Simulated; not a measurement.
Run report: CH9NSi2, molecular dynamics

- system: CH9NSi2 ((H3Si)2NMe)
- method: RKS BLYP/def2-SVP

The geometry comes from this level: r2SCAN-D4/def2-SVP.

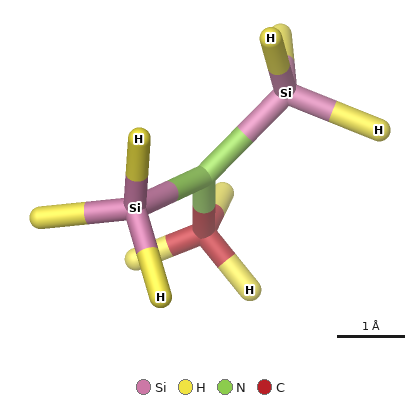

The starting structure (stick view, seen at a tilt). Bond lengths as drawn: C–H 1.10 to 1.11 Å, C–N 1.47 Å, H–Si 1.49 to 1.50 Å and N–Si 1.75 Å.

### Input
```yaml
crystal:
  periodic: [false, false, false]
  atoms:
    - {symbol: Si, position_ang: [0.281399, 1.694475, 0.123046]}
    - {symbol: H, position_ang: [1.080512, 2.007847, 1.353239]}
    - {symbol: H, position_ang: [1.063943, 2.105490, -1.076512]}
    - {symbol: H, position_ang: [-0.987496, 2.483446, 0.216730]}
    - {symbol: N, position_ang: [-0.097298, -0.004489, -0.018084]}
    - {symbol: C, position_ang: [-0.958774, -0.580042, 1.021317]}
    - {symbol: Si, position_ang: [0.648821, -1.123154, -1.132241]}
    - {symbol: H, position_ang: [1.611203, -2.055719, -0.457612]}
    - {symbol: H, position_ang: [1.382760, -0.341512, -2.167353]}
    - {symbol: H, position_ang: [-0.406312, -1.973974, -1.768582]}
    - {symbol: H, position_ang: [-1.506465, -1.458418, 0.637416]}
    - {symbol: H, position_ang: [-1.718632, 0.149450, 1.352122]}
    - {symbol: H, position_ang: [-0.393662, -0.903401, 1.916515]}
basis:
  gaussian: {orbitals: def2-SVP}
hamiltonian: {xc: {name: BLYP}}
md: {timestep: 0.5 fs, n_steps: 15, ensemble: nvt_langevin, temperature: 500, initial_velocities: maxwell_boltzmann, friction: 0.01, seed: 858}
scf: {omitted_lower_state_checks: [starts]}
```

Command:
```bash
dft run in.yaml --threads 4 --pin off --events-out ev --progress --plain --max-ram 3916MiB
```

### The program's output
```
Functional definition: BLYP
  name "BLYP"
  cite "Becke, Phys. Rev. A 38, 3098 (1988) doi:10.1103/PhysRevA.38.3098"
  cite "Lee, Yang & Parr, Phys. Rev. B 37, 785 (1988) doi:10.1103/PhysRevB.37.785"
  parameter beta = 0.0042
  parameter a = 0.04918
  parameter b = 0.132
  parameter c = 0.2533
  parameter d = 0.349
  exchange = b88_x(beta = beta)
  correlation = lyp_c(a = a, b = b, c = c, d = d)
these checks for a lower state are left out or cut short: starts
1244 factors; their error is unknown
mean field evaluation 1: about -18410.9769 eV, gradient 6.4e1 eV
mean field evaluation 2: about -18371.8428 eV, gradient 1.3e2 eV
mean field evaluation 4: about -18420.3556 eV, gradient 1.0e1 eV
mean field evaluation 8: about -18420.5854 eV, gradient 2.3e-1 eV
mean field evaluation 16: about -18420.4958 eV, gradient 2.0e-4 eV
mean field -18420.49575481 eV, -676.9407331286 hartree, gradient 7.3e-5 eV, S^2 0.000000; 0 other end points of the search recorded, 0 dependent functions left out
the calculation of the forces begins
reference -18420.49614116 eV, -676.9407473270 hartree; 25, 25 occupied and 84, 84 virtual orbitals, 1244 factors
md step     0: t =     0.00 fs  T =   461.5 K  F+E_penalty+E_count = -18420.49575481 eV  E_kin = 0.775560 eV  (26 SCF iters)
these checks for a lower state are left out or cut short: starts, cluster_reference, orbital_swaps, neighbouring_geometries, increment
1244 factors; their error is unknown
mean field -18420.48677350 eV, -676.9404030718 hartree, gradient 1.9e-5 eV, S^2 0.000000; 0 other end points of the search recorded, 0 dependent functions left out
[... from here on the field's lines of each further geometry are left out, up to the last ...]
md step     1: t =     0.50 fs  T =   450.0 K  F+E_penalty+E_count = -18420.48677350 eV  E_kin = 0.756122 eV  (30 SCF iters)
md step     2: t =     1.00 fs  T =   422.4 K  F+E_penalty+E_count = -18420.45721426 eV  E_kin = 0.709831 eV  (30 SCF iters)
md step     3: t =     1.50 fs  T =   391.4 K  F+E_penalty+E_count = -18420.41265339 eV  E_kin = 0.657781 eV  (30 SCF iters)
md step     4: t =     2.00 fs  T =   379.4 K  F+E_penalty+E_count = -18420.35608486 eV  E_kin = 0.637496 eV  (30 SCF iters)
md step     5: t =     2.50 fs  T =   342.8 K  F+E_penalty+E_count = -18420.29331692 eV  E_kin = 0.575989 eV  (30 SCF iters)
md step     6: t =     3.00 fs  T =   307.0 K  F+E_penalty+E_count = -18420.23252253 eV  E_kin = 0.515898 eV  (30 SCF iters)
md step     7: t =     3.50 fs  T =   297.3 K  F+E_penalty+E_count = -18420.17639420 eV  E_kin = 0.499623 eV  (30 SCF iters)
md step     8: t =     4.00 fs  T =   270.8 K  F+E_penalty+E_count = -18420.12746533 eV  E_kin = 0.455104 eV  (31 SCF iters)
md step     9: t =     4.50 fs  T =   249.5 K  F+E_penalty+E_count = -18420.09068046 eV  E_kin = 0.419270 eV  (31 SCF iters)
md step    10: t =     5.00 fs  T =   222.1 K  F+E_penalty+E_count = -18420.06537037 eV  E_kin = 0.373192 eV  (31 SCF iters)
md step    11: t =     5.50 fs  T =   216.2 K  F+E_penalty+E_count = -18420.05082700 eV  E_kin = 0.363239 eV  (31 SCF iters)
md step    12: t =     6.00 fs  T =   231.3 K  F+E_penalty+E_count = -18420.04530836 eV  E_kin = 0.388692 eV  (30 SCF iters)
md step    13: t =     6.50 fs  T =   251.6 K  F+E_penalty+E_count = -18420.04074697 eV  E_kin = 0.422796 eV  (31 SCF iters)
md step    14: t =     7.00 fs  T =   244.4 K  F+E_penalty+E_count = -18420.03140380 eV  E_kin = 0.410623 eV  (30 SCF iters)
the calculation of the forces begins
reference -18420.01893853 eV, -676.9232104537 hartree; 25, 25 occupied and 84, 84 virtual orbitals, 1244 factors
these checks for a lower state are left out or cut short: starts
1244 factors; their error is unknown
mean field -18420.01855134 eV, -676.9231962249 hartree, gradient 2.2e-5 eV, S^2 0.000000; 0 other end points of the search recorded, 0 dependent functions left out
the calculation of the forces begins
reference -18420.01893853 eV, -676.9232104537 hartree; 25, 25 occupied and 84, 84 virtual orbitals, 1244 factors
md step    15: t =     7.50 fs  T =   233.0 K  F+E_penalty+E_count = -18420.01855134 eV  E_kin = 0.391543 eV  (12 SCF iters)
```

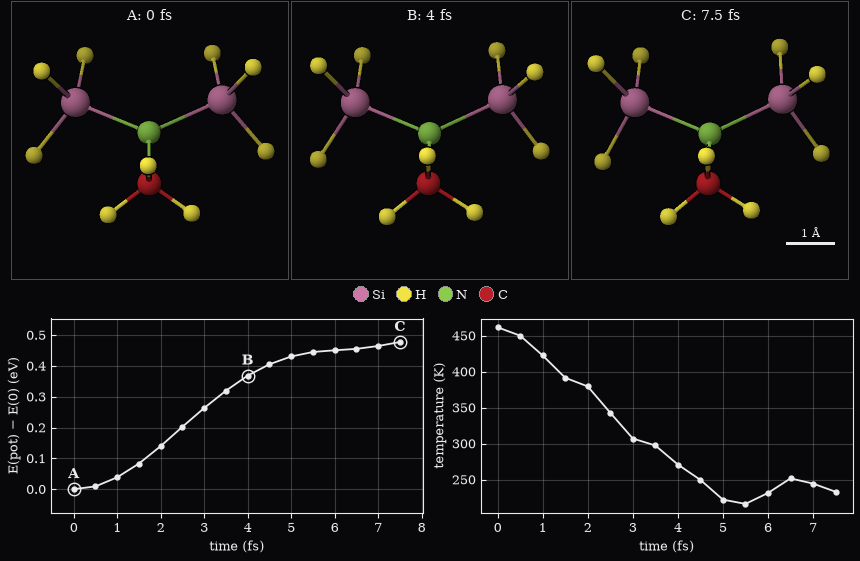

Frames of the molecular dynamics (ball-and-stick, seen at a tilt) above the curves, on which the letters mark them. The trajectory kept here has 16 frames over 7.5 fs. The temperature starts at 462 K, ranges from 216 to 462 K and averages 240 K over the second half. The potential energy ends 0.477 eV above its first value. After an unweighted best fit of the last frame on the first, the root-mean-square displacement is 0.15 Å.

```
Total energy: -18420.01893853 eV, -676.9232104537 hartree
Atom 0 at     0.304571     1.691133     0.158124 Å, force    -0.507413     0.315705    -1.101218 eV/Å
Atom 1 at     1.226285     2.169935     1.262541 Å, force    -0.450597    -0.270416     0.279486 eV/Å
Atom 2 at     1.080500     2.184142    -1.046943 Å, force    -0.169162    -0.328220     0.010753 eV/Å
Atom 3 at    -1.084914     2.355024     0.076199 Å, force     0.666315     0.089907     0.493741 eV/Å
Atom 4 at    -0.127567    -0.034789    -0.001102 Å, force     1.699184     2.172443    -1.948730 eV/Å
Atom 5 at    -0.980545    -0.545055     1.015771 Å, force     0.872191    -0.554327     1.105439 eV/Å
Atom 6 at     0.633056    -1.131385    -1.155455 Å, force    -0.528805    -0.648065    -0.009714 eV/Å
Atom 7 at     1.434988    -2.203259    -0.447131 Å, force    -0.015288     0.056779    -0.071384 eV/Å
Atom 8 at     1.523766    -0.504089    -2.187496 Å, force    -0.107839     0.265781     0.216321 eV/Å
Atom 9 at    -0.527393    -1.818996    -1.856414 Å, force     0.288422    -0.049759     0.013085 eV/Å
Atom 10 at    -1.472579    -1.435310     0.652594 Å, force    -0.610404    -0.971738    -0.034123 eV/Å
Atom 11 at    -1.759954     0.157703     1.352613 Å, force    -0.059957     0.265815     0.202666 eV/Å
Atom 12 at    -0.239716    -0.807240     1.809584 Å, force    -1.076646    -0.343904     0.843678 eV/Å
Dipole moment:    -0.048104    -0.041545     0.151243 e Å
Checks for a lower state left out: starts
```

### Trajectory as extended XYZ (Å, eV, eV/Å), 8 of the 16 frames kept, from step=0 to step=15
```
13
Properties=species:S:1:pos:R:3:forces:R:3 step=0 time_fs=0.0 energy=-18420.49575 temperature=461.5
Si    0.2814    1.6945    0.1230    0.0893   0.3300   0.0115
H     1.0805    2.0078    1.3532    0.0699   0.0442   0.1105
H     1.0639    2.1055   -1.0765    0.0595   0.0519  -0.0983
H    -0.9875    2.4834    0.2167   -0.1043   0.0829   0.0084
N    -0.0973   -0.0045   -0.0181   -0.0217   0.0169  -0.0424
C    -0.9588   -0.5800    1.0213   -0.1011  -0.0441   0.0710
Si    0.6488   -1.1232   -1.1322    0.1626  -0.2074  -0.2316
H     1.6112   -2.0557   -0.4576    0.0849  -0.0914   0.0476
H     1.3828   -0.3415   -2.1674    0.0567   0.0500  -0.0946
H    -0.4063   -1.9740   -1.7686   -0.0801  -0.0792  -0.0627
H    -1.5065   -1.4584    0.6374   -0.1355  -0.2012  -0.0466
H    -1.7186    0.1494    1.3521   -0.1790   0.1347   0.1022
H    -0.3937   -0.9034    1.9165    0.0989  -0.0872   0.2252
13
Properties=species:S:1:pos:R:3:forces:R:3 step=2 time_fs=1.0 energy=-18420.45721 temperature=422.4
Si    0.2844    1.6940    0.1277    0.0334   0.2869   0.0135
H     1.1085    2.0371    1.3422   -0.0683  -0.0286   0.0713
H     1.0662    2.1172   -1.0630    0.0882   0.0254  -0.1980
H    -1.0000    2.4668    0.1945   -0.0261   0.0831   0.0832
N    -0.1018   -0.0097   -0.0141    0.2284   0.4619  -0.4194
C    -0.9618   -0.5712    1.0189   -0.1418  -0.8858   0.2381
Si    0.6471   -1.1243   -1.1352    0.1921   0.0758  -0.1013
H     1.5815   -2.0684   -0.4625    0.2193  -0.2130   0.1368
H     1.3992   -0.3633   -2.1722    0.0546   0.0999  -0.0639
H    -0.4115   -1.9369   -1.7659   -0.3329  -0.3133  -0.2417
H    -1.5089   -1.4826    0.6254    0.2279   0.4740   0.3378
H    -1.7298    0.1603    1.3495    0.0062  -0.0564   0.1075
H    -0.3361   -0.8899    1.8956   -0.4809  -0.0098   0.0361
13
Properties=species:S:1:pos:R:3:forces:R:3 step=4 time_fs=2.0 energy=-18420.35608 temperature=379.4
Si    0.2874    1.6935    0.1323   -0.0829   0.2903  -0.0005
H     1.1366    2.0637    1.3305   -0.2018  -0.0984   0.0365
H     1.0653    2.1297   -1.0528    0.1098  -0.0063  -0.2767
H    -1.0158    2.4522    0.1741    0.1152   0.0492   0.1566
N    -0.1068   -0.0147   -0.0099    0.4969   0.8844  -0.8117
C    -0.9654   -0.5639    1.0165   -0.0250  -1.4247   0.5229
Si    0.6451   -1.1250   -1.1383    0.2020   0.2988  -0.0357
H     1.5497   -2.0842   -0.4660    0.3323  -0.3104   0.2087
H     1.4151   -0.3844   -2.1811    0.0292   0.1200   0.0112
H    -0.4197   -1.9043   -1.7669   -0.5270  -0.4791  -0.3807
H    -1.5088   -1.4989    0.6165    0.4178   0.8607   0.5874
H    -1.7411    0.1698    1.3469    0.1692  -0.2148   0.1014
H    -0.2850   -0.8729    1.8790   -1.0357   0.0302  -0.1194
13
Properties=species:S:1:pos:R:3:forces:R:3 step=6 time_fs=3.0 energy=-18420.23252 temperature=307.0
Si    0.2899    1.6931    0.1367   -0.2310   0.3444  -0.1607
H     1.1611    2.0864    1.3150   -0.2933  -0.1449   0.0655
H     1.0697    2.1423   -1.0474    0.0609  -0.0689  -0.2585
H    -1.0359    2.4402    0.1536    0.3221  -0.0142   0.2237
N    -0.1121   -0.0191   -0.0061    0.7848   1.2635  -1.2071
C    -0.9687   -0.5581    1.0141   -0.0010  -1.6253   0.7851
Si    0.6429   -1.1260   -1.1416    0.1851   0.4346   0.0722
H     1.5188   -2.1016   -0.4671    0.4029  -0.3777   0.2559
H     1.4308   -0.4087   -2.1872    0.0312   0.1679   0.0459
H    -0.4288   -1.8743   -1.7714   -0.6817  -0.6033  -0.4928
H    -1.5048   -1.5070    0.6112    0.4786   1.0137   0.7248
H    -1.7562    0.1781    1.3424    0.3769  -0.3960   0.0683
H    -0.2458   -0.8528    1.8623   -1.4356   0.0060  -0.1222
13
Properties=species:S:1:pos:R:3:forces:R:3 step=9 time_fs=4.5 energy=-18420.09068 temperature=249.5
Si    0.2941    1.6919    0.1438   -0.4115   0.3805  -0.4643
H     1.1945    2.1131    1.2931   -0.4038  -0.1927   0.1277
H     1.0780    2.1556   -1.0431   -0.0305  -0.1591  -0.1903
H    -1.0641    2.4171    0.1226    0.5915  -0.0610   0.3284
N    -0.1196   -0.0259   -0.0024    1.1903   1.7628  -1.7136
C    -0.9727   -0.5511    1.0124    0.0467  -1.5698   1.0681
Si    0.6398   -1.1280   -1.1464    0.0385   0.2885   0.2165
H     1.4807   -2.1309   -0.4578    0.3531  -0.3380   0.2076
H     1.4553   -0.4496   -2.1927    0.0553   0.2572   0.0606
H    -0.4528   -1.8390   -1.7873   -0.6429  -0.6076  -0.5000
H    -1.4991   -1.4975    0.6168    0.3669   0.8228   0.7005
H    -1.7702    0.1856    1.3408    0.5531  -0.4966   0.0493
H    -0.2101   -0.8295    1.8336   -1.7069  -0.0870   0.1095
13
Properties=species:S:1:pos:R:3:forces:R:3 step=11 time_fs=5.5 energy=-18420.05083 temperature=216.2
Si    0.2974    1.6918    0.1485   -0.4961   0.3556  -0.6623
H     1.2082    2.1331    1.2811   -0.4384  -0.2221   0.1870
H     1.0826    2.1655   -1.0394   -0.0720  -0.2134  -0.1580
H    -1.0757    2.3990    0.1026    0.6758  -0.0418   0.3916
N    -0.1230   -0.0301   -0.0006    1.4223   2.0180  -1.9366
C    -0.9754   -0.5481    1.0121    0.2221  -1.4221   1.1856
Si    0.6377   -1.1291   -1.1495   -0.1870   0.0038   0.1985
H     1.4610   -2.1524   -0.4525    0.2651  -0.2499   0.1365
H     1.4748   -0.4728   -2.1929    0.0401   0.2921   0.0806
H    -0.4764   -1.8288   -1.8043   -0.3836  -0.4499  -0.3677
H    -1.4939   -1.4811    0.6242    0.1782   0.4507   0.5722
H    -1.7717    0.1808    1.3421    0.4734  -0.3543   0.0790
H    -0.2043   -0.8178    1.8206   -1.6999  -0.1669   0.2935
13
Properties=species:S:1:pos:R:3:forces:R:3 step=13 time_fs=6.5 energy=-18420.04075 temperature=251.6
Si    0.3008    1.6916    0.1533   -0.5147   0.3385  -0.8944
H     1.2194    2.1533    1.2690   -0.4490  -0.2492   0.2457
H     1.0827    2.1765   -1.0418   -0.1266  -0.2768  -0.0802
H    -1.0820    2.3779    0.0880    0.6905   0.0133   0.4466
N    -0.1257   -0.0329   -0.0002    1.6001   2.1563  -2.0195
C    -0.9779   -0.5459    1.0132    0.5026  -1.0389   1.2305
Si    0.6351   -1.1305   -1.1525   -0.3477  -0.3217   0.1052
H     1.4483   -2.1773   -0.4486    0.1171  -0.0935   0.0261
H     1.4992   -0.4895   -2.1917   -0.0396   0.2754   0.1571
H    -0.5023   -1.8233   -1.8275   -0.0504  -0.2507  -0.1854
H    -1.4842   -1.4570    0.6362   -0.1712  -0.2013   0.3131
H    -1.7684    0.1707    1.3468    0.2729  -0.0938   0.1229
H    -0.2153   -0.8094    1.8131   -1.4841  -0.2575   0.5322
13
Properties=species:S:1:pos:R:3:forces:R:3 step=15 time_fs=7.5 energy=-18420.01855 temperature=233.0
Si    0.3046    1.6911    0.1581   -0.5074   0.3157  -1.1012
H     1.2263    2.1699    1.2625   -0.4506  -0.2704   0.2795
H     1.0805    2.1841   -1.0469   -0.1692  -0.3282   0.0108
H    -1.0849    2.3550    0.0762    0.6663   0.0899   0.4937
N    -0.1276   -0.0348   -0.0011    1.6992   2.1724  -1.9487
C    -0.9805   -0.5451    1.0158    0.8722  -0.5543   1.1054
Si    0.6331   -1.1314   -1.1555   -0.5288  -0.6481  -0.0097
H     1.4350   -2.2033   -0.4471   -0.0153   0.0568  -0.0714
H     1.5238   -0.5041   -2.1875   -0.1078   0.2658   0.2163
H    -0.5274   -1.8190   -1.8564    0.2884  -0.0498   0.0131
H    -1.4726   -1.4353    0.6526   -0.6104  -0.9717  -0.0341
H    -1.7600    0.1577    1.3526   -0.0600   0.2658   0.2027
H    -0.2397   -0.8072    1.8096   -1.0766  -0.3439   0.8437
```

### Results in brief

- outcome: finished
- mean temperature over the second half: 240 K
- trajectory: 15 steps, 7.5 fs
- ensemble: nvt_langevin
- temperature in the input: 500 K
- time step: 0.5 fs
- potential energy (last step): −18420.0189 eV
- SCF solution under orbital rotations (last step): stable
- largest force (length of the vector) (last step): 3.377 eV/Å
- dipole moment (last step): 0.79 D
- hardware: 4 threads of Arm Neoverse V2, 95 GiB of memory available, shared host
- wall time: 18 s (CPU time 68 s)
- peak memory: 0.15 GiB

### Remarks

So short a trajectory is not equilibrated. The logged temperature at the start can lie below the typed one, since it is counted over all degrees of freedom. The mean temperature stays far from the 500 K of the thermostat over the second half: the run isn't equilibrated.
